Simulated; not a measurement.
**Geometry relaxation of Al₂O₃ (part 1 of 2)**

- system: Al₂O₃ (10 atoms in the cell)
- method: DFT r2SCAN, scalar-relativistic, plane waves, PAW, no spin polarisation

The structure derives from an entry of the Crystallography Open Database. It belongs to a series of runs on one base structure; here: cell sheared at random, sigma 0.01, atoms nudged by 0.01 A; relaxed back. Figures and captions count atoms from 1; the log counts them from 0 in places.

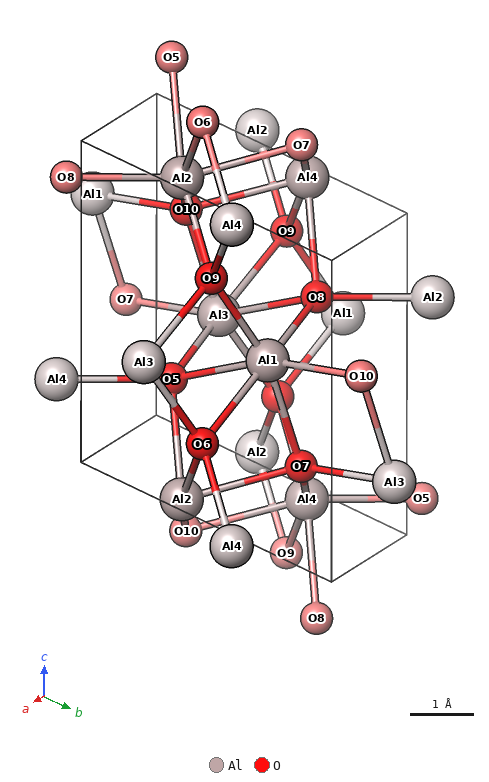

Figure 1. The starting structure (ball-and-stick view of the reduced cell, seen slightly off an axis; neighbours outside the cell are drawn fainter; atoms are numbered from 1 in the order of the input). An atom can appear more than once, as a periodic image. Near neighbours in the periodic cell (some may lie outside the picture): Al has 6 O at 1.82 to 2.00 Å; O has 4 Al at 1.82 to 2.00 Å.

The input:
```yaml
crystal:
  lattice:
    - [2.3675145716, 1.3551955807, 4.3966530719]
    - [-2.3688616446, 1.3362628266, 4.4033979024]
    - [-0.0170697825, -2.7268892726, 4.4112629416]
  atoms:
    - { symbol: Al, position: [0.855677013, 0.8483824449, 0.8505604406] }
    - { symbol: Al, position: [0.6476793324, 0.6453402172, 0.650148486] }
    - { symbol: Al, position: [0.1481881128, 0.1518378589, 0.1441331957] }
    - { symbol: Al, position: [0.3467207017, 0.3587580253, 0.3504688933] }
    - { symbol: O, position: [0.0566789817, 0.4455558188, 0.748350277] }
    - { symbol: O, position: [0.7513528067, 0.0557444311, 0.4454365452] }
    - { symbol: O, position: [0.446348754, 0.7486298373, 0.054710404] }
    - { symbol: O, position: [0.9428921034, 0.5535567771, 0.2531242438] }
    - { symbol: O, position: [0.2486849156, 0.9411447596, 0.5606135903] }
    - { symbol: O, position: [0.5557772787, 0.2510498298, 0.9424539242] }
basis:
  ecutwfc: 500
kpoints:
  mp_grid: { grid: [6, 6, 6] }
hamiltonian:
  xc: r2scan
scf:
  occupations: { method: gaussian, width: 0.05 }
output:
  forces: true
  stress: true
  eigenvalues: true
relax:
  adjacent_minimum: "off"
  f_tol: 0.01
  max_steps: 80
  cell: { stress_tol: 0.1 }
```

Hardware: 2 threads of Intel Xeon @ 2.50GHz (Skylake/Cascade Lake), 189 GiB of memory available, shared host.

Command:
```bash
dft run input.yaml --threads 2 --pin off --max-ram 5120MiB --backend cpu --events-out ev --progress --plain --runs-dir out
```

What the program printed:
```
Engine: dft, x86_64-unknown-linux-gnu
Pseudopotentials: kind: paw
Pseudopotential: Al, paw, valence charge 3, recommended cutoff 500 eV (meta_gga), Al.paw
Pseudopotential: O, paw, valence charge 6, recommended cutoff 500 eV (meta_gga), O.paw
Functional definition: r2SCAN
  parameter k0 = 0.174
  parameter k1 = 0.065
  parameter a1 = 4.9479
  exchange = r2scan_x(k0 = k0, k1 = k1, a1 = a1)
  correlation = r2scan_c
Crystal: 10 atoms, lattice volume = 84.944 Å³
Basis set: ecut = 500 eV, 2185 PW (Γ), exchange–correlation on 160×160×160 points (64 copies of the dense FFT grid, shifted against one another)
Bands: 34, of which v1, the nominal top of the filled ones, is band 24 counted from 1 (23 counted from 0)
Symmetry: 1 space group operations
Space group: P1 (ITA 1), of the structure as read, at distance tolerance 4.4e-5 Å
k-points: 112 of 216 (time reversal used)
Non-local potential: Al, projectors of the file, l = 0: 2, l = 1: 2, l = 2: 1
Non-local potential: O, projectors of the file, l = 0: 2, l = 1: 2, l = 2: 1
PAW form: soft (Blöchl's): semilocal exchange-correlation on the pseudo side does not see the compensation charge
PAW frozen core: Al, regenerated for the run's functional (the file was generated under x = pbe(κ = 0.804, μ = 0.2195149727645171), c = pbe(β = 0.06672455060314922))
PAW frozen core: O, regenerated for the run's functional (the file was generated under x = pbe(κ = 0.804, μ = 0.2195149727645171), c = pbe(β = 0.06672455060314922))
PAW one-centre angular grid: Al, 302 points (default); XC on 160 Gauss nodes
PAW one-centre angular grid: O, 302 points (default); XC on 160 Gauss nodes
Initial density: superposition of atomic densities (neutral atoms: chi_scale 0, normalization atom), corrected by the library's trained network
Initial wavefunctions: pseudopotential atomic-orbital guess
Functional: x = r2scan, c = r2scan; τ floored in thin density (d = 2e-4 eV/Å³)
SCF iter   1: F=—  HF=-5590.019075 eV  |F-HF|=—  |Δ(HF+E_count)|=         —  Δρ=7.98e-3  dr2=5.07e-2  dr2_τ=6.32e-1  ethr=1.77e-3  ⟨swp⟩=8.0  Hψ=21256  notcnv=0  defer=73
preconditioner: auto → Resta (q_TF=auto, 2.481 Å⁻¹)  ε∞=3.2  [insulator: Δε(μ)=6.987 eV  Ē_g=19.007 eV  σ=0.050 eV  W_gap=1.00  n_scr=20 (ndim 8)  ℏωp=27.9 eV  f_vac=0.000  D(μ)=0.00/eV (n_scr^D=0)  ε∞_Penn≈3.2]
SCF iter   2: F=—  HF=-5590.542129 eV  |F-HF|=—  |Δ(HF+E_count)|=   5.23e-1  Δρ=5.80e-3  dr2=2.20e-2  dr2_τ=9.73e-4  ethr=1.06e-4  ⟨swp⟩=3.0  Hψ=8686  notcnv=0  defer=452
SCF iter   3: F=—  HF=-5590.539431 eV  |F-HF|=—  |Δ(HF+E_count)|=   2.70e-3  Δρ=2.48e-3  dr2=4.20e-3  dr2_τ=2.48e-4  ethr=4.58e-5  ⟨swp⟩=2.2  Hψ=6266  notcnv=0  defer=452
SCF iter   4: F=—  HF=-5590.538666 eV  |F-HF|=—  |Δ(HF+E_count)|=   7.66e-4  Δρ=7.13e-4  dr2=4.25e-4  dr2_τ=5.75e-5  ethr=8.75e-6  ⟨swp⟩=2.0  Hψ=6179  notcnv=0  defer=452
SCF iter   5: F=—  HF=-5590.538610 eV  |F-HF|=—  |Δ(HF+E_count)|=   5.62e-5  Δρ=3.50e-4  dr2=1.04e-4  dr2_τ=1.78e-6  ethr=8.86e-7  ⟨swp⟩=2.0  Hψ=5837  notcnv=0  defer=452
SCF iter   6: F=—  HF=-5590.538593 eV  |F-HF|=—  |Δ(HF+E_count)|=   1.63e-5  Δρ=1.16e-4  dr2=1.04e-5  dr2_τ=4.25e-7  ethr=2.18e-7  ⟨swp⟩=2.4  Hψ=5922  notcnv=0  defer=452
SCF iter   7: F=—  HF=-5590.538591 eV  |F-HF|=—  |Δ(HF+E_count)|=   2.19e-6  Δρ=3.34e-5  dr2=8.96e-7  dr2_τ=2.79e-8  ethr=2.17e-8  ⟨swp⟩=2.9  Hψ=5906  notcnv=0  defer=452
SCF iter   8: F=-5590.538591 eV  HF=-5590.538591 eV  |F-HF|=5.82e-11  |Δ(HF+E_count)|=   1.89e-7  Δρ=2.49e-6  dr2=5.46e-9  dr2_τ=3.97e-10  ethr=2.08e-10  ⟨swp⟩=10.5  Hψ=21044  notcnv=0
SCF 1 converged in 8 iterations: F = -5590.538591 eV  dr2 = 5.46e-9
  greatest PAW one-centre occupation: 0.867 electrons in one spin orbital (limit 2), on the O atom at site 4 (counted from 0), in its partial waves of l = 0
relax step   1: F+E_penalty+E_count = -5590.53859091 eV  Δ(F+E_penalty+E_count) = +0.000e0 eV  max|allowed force component| = 6.398e-1 eV/Å  Δτ_max = 0.0000 Å  P = +0.604 GPa  Ω = 84.944 Å³  (8 SCF iters, dr2 threshold 1.00e-7 eV, accepted)
Crystal: 10 atoms, lattice volume = 84.845 Å³
Basis set: ecut = 500 eV, 2153 PW (Γ), exchange–correlation on 160×160×160 points (64 copies of the dense FFT grid, shifted against one another)
Initial density: handed on by an earlier stage of this run
Initial wavefunctions: those handed on with the density
iter 1 solved again at ethr=1.42e-5 eV; its pass at ethr=3.10e-3 eV (dr2=6.80e-3 eV) is discarded
SCF iter   1: F=—  HF=-5590.596111 eV  |F-HF|=—  |Δ(HF+E_count)|=         —  Δρ=3.77e-3  dr2=6.72e-3  dr2_τ=5.05e-2  ethr=1.42e-5  ⟨swp⟩=2.7  Hψ=22662  notcnv=0
preconditioner: auto → Resta (q_TF=auto, 2.481 Å⁻¹)  ε∞=3.2  [insulator: Δε(μ)=7.069 eV  Ē_g=18.930 eV  σ=0.050 eV  W_gap=1.00  n_scr=20 (ndim 8)  ℏωp=27.9 eV  f_vac=0.000  D(μ)=0.00/eV (n_scr^D=0)  ε∞_Penn≈3.2]
SCF iter   2: F=—  HF=-5590.603549 eV  |F-HF|=—  |Δ(HF+E_count)|=   7.44e-3  Δρ=2.24e-3  dr2=2.33e-3  dr2_τ=5.66e-5  ethr=1.40e-5  ⟨swp⟩=2.0  Hψ=7431  notcnv=0
SCF iter   3: F=—  HF=-5590.603390 eV  |F-HF|=—  |Δ(HF+E_count)|=   1.59e-4  Δρ=5.28e-4  dr2=1.01e-4  dr2_τ=1.87e-5  ethr=4.85e-6  ⟨swp⟩=3.0  Hψ=7190  notcnv=0
SCF iter   4: F=—  HF=-5590.603417 eV  |F-HF|=—  |Δ(HF+E_count)|=   2.66e-5  Δρ=2.67e-4  dr2=2.23e-5  dr2_τ=2.05e-6  ethr=2.10e-7  ⟨swp⟩=2.7  Hψ=6284  notcnv=0
SCF iter   5: F=—  HF=-5590.603435 eV  |F-HF|=—  |Δ(HF+E_count)|=   1.79e-5  Δρ=6.96e-5  dr2=3.01e-6  dr2_τ=5.96e-7  ethr=4.64e-8  ⟨swp⟩=2.0  Hψ=5824  notcnv=0
SCF iter   6: F=-5590.603434 eV  HF=-5590.603434 eV  |F-HF|=2.67e-8  |Δ(HF+E_count)|=   5.30e-7  Δρ=1.23e-5  dr2=7.03e-8  dr2_τ=1.42e-8  ethr=2.08e-9  ⟨swp⟩=7.6  Hψ=17491  notcnv=0
SCF 2 converged in 6 iterations: F = -5590.603434 eV  dr2 = 7.03e-8
relax step   2: F+E_penalty+E_count = -5590.60343439 eV  Δ(F+E_penalty+E_count) = -6.484e-2 eV  max|allowed force component| = 4.715e-1 eV/Å  Δτ_max = 0.0155 Å  P = +0.326 GPa  Ω = 84.845 Å³  energy of the carried Pulay correction = +4.980e-5 eV  (6 SCF iters, dr2 threshold 1.00e-6 eV, accepted)
Basis set: ecut = 500 eV, 2169 PW (Γ), exchange–correlation on 160×160×160 points (64 copies of the dense FFT grid, shifted against one another)
iter 1 solved again at ethr=1.27e-5 eV; its pass at ethr=3.10e-3 eV (dr2=6.10e-3 eV) is discarded
SCF iter   1: F=—  HF=-5590.626542 eV  |F-HF|=—  |Δ(HF+E_count)|=         —  Δρ=2.72e-3  dr2=6.15e-3  dr2_τ=3.14e-2  ethr=1.27e-5  ⟨swp⟩=2.5  Hψ=19056  notcnv=0
preconditioner: auto → Resta (q_TF=auto, 2.481 Å⁻¹)  ε∞=3.2  [insulator: Δε(μ)=7.135 eV  Ē_g=18.929 eV  σ=0.050 eV  W_gap=1.00  n_scr=20 (ndim 8)  ℏωp=27.9 eV  f_vac=0.000  D(μ)=0.00/eV (n_scr^D=0)  ε∞_Penn≈3.2]
SCF iter   2: F=—  HF=-5590.626973 eV  |F-HF|=—  |Δ(HF+E_count)|=   4.30e-4  Δρ=1.42e-3  dr2=1.62e-3  dr2_τ=5.37e-5  ethr=1.27e-5  ⟨swp⟩=2.9  Hψ=7431  notcnv=0
SCF iter   3: F=—  HF=-5590.626543 eV  |F-HF|=—  |Δ(HF+E_count)|=   4.29e-4  Δρ=4.19e-4  dr2=8.58e-5  dr2_τ=2.13e-5  ethr=3.37e-6  ⟨swp⟩=2.0  Hψ=5809  notcnv=0
SCF iter   4: F=—  HF=-5590.626537 eV  |F-HF|=—  |Δ(HF+E_count)|=   6.56e-6  Δρ=1.45e-4  dr2=7.76e-6  dr2_τ=7.87e-7  ethr=1.79e-7  ⟨swp⟩=2.7  Hψ=6123  notcnv=0
SCF iter   5: F=-5590.626540 eV  HF=-5590.626541 eV  |F-HF|=4.99e-7  |Δ(HF+E_count)|=   4.02e-6  Δρ=3.94e-5  dr2=9.01e-7  dr2_τ=1.67e-7  ethr=2.08e-9  ⟨swp⟩=8.8  Hψ=19806  notcnv=0
SCF 3 converged in 5 iterations: F = -5590.626540 eV  dr2 = 9.01e-7
  greatest PAW one-centre occupation: 0.866 electrons in one spin orbital (limit 2), on the O atom at site 5 (counted from 0), in its partial waves of l = 0
relax step   3: F+E_penalty+E_count = -5590.62654040 eV  Δ(F+E_penalty+E_count) = -2.311e-2 eV  max|allowed force component| = 1.507e-2 eV/Å  Δτ_max = 0.0212 Å  P = +0.038 GPa  Ω = 84.944 Å³  energy of the carried Pulay correction = +2.021e-7 eV  (5 SCF iters, dr2 threshold 1.00e-6 eV, accepted)
Crystal: 10 atoms, lattice volume = 84.954 Å³
iter 1 solved again at ethr=6.62e-8 eV; its pass at ethr=3.10e-3 eV (dr2=3.18e-5 eV) is discarded
SCF iter   1: F=—  HF=-5590.626573 eV  |F-HF|=—  |Δ(HF+E_count)|=         —  Δρ=1.96e-4  dr2=3.32e-5  dr2_τ=2.60e-4  ethr=6.62e-8  ⟨swp⟩=2.5  Hψ=17039  notcnv=0
preconditioner: auto → Resta (q_TF=auto, 2.481 Å⁻¹)  ε∞=3.2  [insulator: Δε(μ)=7.137 eV  Ē_g=18.930 eV  σ=0.050 eV  W_gap=1.00  n_scr=20 (ndim 8)  ℏωp=27.9 eV  f_vac=0.000  D(μ)=0.00/eV (n_scr^D=0)  ε∞_Penn≈3.2]
SCF iter   2: F=—  HF=-5590.626578 eV  |F-HF|=—  |Δ(HF+E_count)|=   4.46e-6  Δρ=1.07e-4  dr2=9.78e-6  dr2_τ=2.40e-7  ethr=6.62e-8  ⟨swp⟩=2.7  Hψ=6599  notcnv=0
SCF iter   3: F=—  HF=-5590.626573 eV  |F-HF|=—  |Δ(HF+E_count)|=   5.07e-6  Δρ=3.36e-5  dr2=5.56e-7  dr2_τ=1.34e-7  ethr=2.04e-8  ⟨swp⟩=2.0  Hψ=5824  notcnv=0
SCF iter   4: F=—  HF=-5590.626573 eV  |F-HF|=—  |Δ(HF+E_count)|=   2.77e-8  Δρ=1.23e-5  dr2=5.83e-8  dr2_τ=5.60e-9  ethr=1.16e-9  ⟨swp⟩=2.2  Hψ=5784  notcnv=0
SCF iter   5: F=-5590.626573 eV  HF=-5590.626573 eV  |F-HF|=4.87e-9  |Δ(HF+E_count)|=   3.04e-8  Δρ=3.92e-6  dr2=9.10e-9  dr2_τ=1.88e-9  ethr=6.56e-11  ⟨swp⟩=6.5  Hψ=15409  notcnv=0
SCF 4 converged in 5 iterations: F = -5590.626573 eV  dr2 = 9.10e-9
  greatest PAW one-centre occupation: 0.866 electrons in one spin orbital (limit 2), on the O atom at site 6 (counted from 0), in its partial waves of l = 0
relax step   4: F+E_penalty+E_count = -5590.62657254 eV  Δ(F+E_penalty+E_count) = -3.214e-5 eV  max|allowed force component| = 6.334e-3 eV/Å  Δτ_max = 0.0013 Å  P = +0.013 GPa  Ω = 84.954 Å³  energy of the carried Pulay correction = -5.164e-6 eV  (5 SCF iters, dr2 threshold 3.15e-8 eV, accepted)
Initial wavefunctions: pseudopotential atomic-orbital guess (no wavefunctions were taken with the density)
iter 1 solved again at ethr=3.19e-8 eV; its pass at ethr=3.10e-3 eV (dr2=1.53e-5 eV) is discarded
SCF iter   1: F=—  HF=-5590.626454 eV  |F-HF|=—  |Δ(HF+E_count)|=         —  Δρ=1.48e-4  dr2=5.79e-7  dr2_τ=1.56e-6  ethr=3.19e-8  ⟨swp⟩=3.2  Hψ=32043  notcnv=0
SCF iter   2: F=—  HF=-5590.626507 eV  |F-HF|=—  |Δ(HF+E_count)|=   5.36e-5  Δρ=7.51e-5  dr2=1.48e-7  dr2_τ=2.10e-6  ethr=1.21e-9  ⟨swp⟩=2.0  Hψ=5791  notcnv=0
SCF iter   3: F=—  HF=-5590.626523 eV  |F-HF|=—  |Δ(HF+E_count)|=   1.55e-5  Δρ=1.63e-6  dr2=1.13e-9  dr2_τ=4.69e-10  ethr=3.09e-10  ⟨swp⟩=2.0  Hψ=6496  notcnv=0
SCF iter   4: F=-5590.626523 eV  HF=-5590.626523 eV  |F-HF|=2.49e-10  |Δ(HF+E_count)|=   1.02e-9  Δρ=6.29e-7  dr2=1.22e-10  dr2_τ=5.29e-11  ethr=1.00e-12  ⟨swp⟩=7.6  Hψ=14911  notcnv=0
SCF 5 converged in 4 iterations: F = -5590.626523 eV  dr2 = 1.22e-10
relax step   5: F+E_penalty+E_count = -5590.62652297 eV  Δ(F+E_penalty+E_count) = +4.957e-5 eV  max|allowed force component| = 6.211e-3 eV/Å  Δτ_max = 0.0000 Å  P = +0.013 GPa  Ω = 84.954 Å³  stress off target by 5.28e-2 GPa  SCF on the basis re-selected at this cell (its energy is not comparable with the rows above)  (4 SCF iters)
```

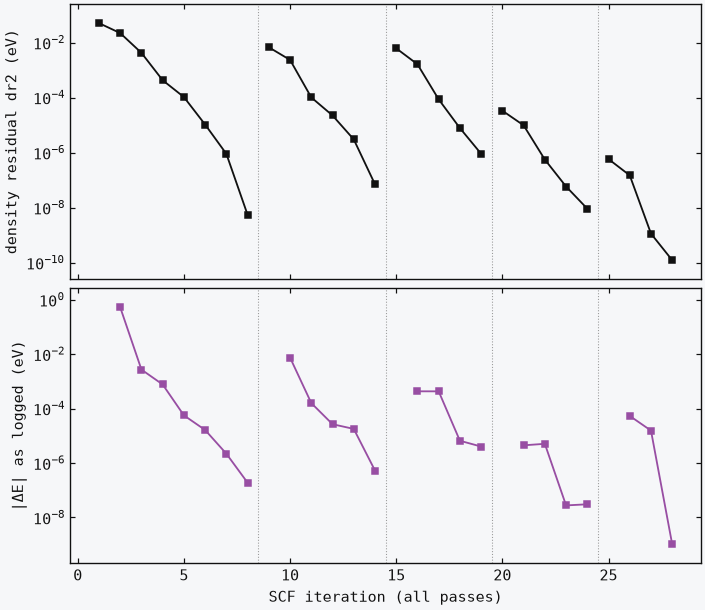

Figure 2. Convergence of the self-consistent field: density residual dr2 and size of the energy change against the SCF iteration. The dotted lines part the SCF passes of the relaxation: geometry steps, rejected trials and re-solves on a re-selected basis. The 5 passes take 4 to 8 iterations each, 28 in all.

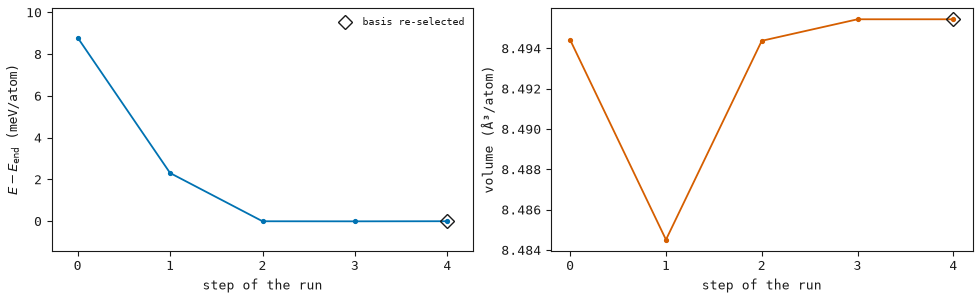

Figure 3. Progress of the relaxation, step by step (the first geometry is step 0 here and step 1 in the log).

The r2SCAN cell relaxation behind this (10 atoms in its input) took 5.3 min of wall time on 2 threads of Intel Xeon at 2.5 GHz (Skylake/Cascade Lake). The machine was shared, and the program was a development build.
